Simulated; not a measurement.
# Migration path: V_P in P₄Ru

A P vacancy in P₄Ru (P2₁/c), in a supercell of 40 atoms with charge +1. A path for a P atom between two relaxed sites was found by the nudged elastic band method with three images, the highest of which climbs to the saddle (PBEsol). Points are images; the line only guides the eye.

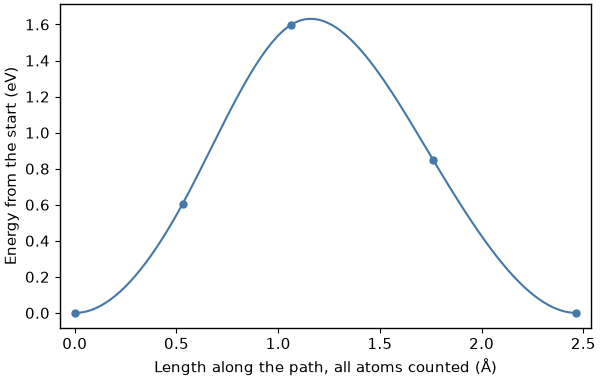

The barrier is 1.60 eV, the same both ways to within 0.01 eV. At the highest image the moving P atom is 2.35 Å from its nearest neighbour, a P atom, against 2.18 Å at the start. With an assumed attempt frequency of 10¹³ per second, that means about 880 hops per second at 800 K. No image-charge correction is applied; it largely cancels along a path at fixed charge. The host's structure is taken as given; whether P₄Ru has it at room conditions isn't tested.

Unless a measurement is named, the values are calculated.

Cost of the run (nudged elastic band, PBEsol, P31Ru8, 39 atoms, charge +1, k-mesh 1×1×1, cutoff 420 eV): 7.4 s of wall time on 1 × NVIDIA GB200 (shared by up to 2 runs) with 32 threads of Arm Neoverse V2, shared host.
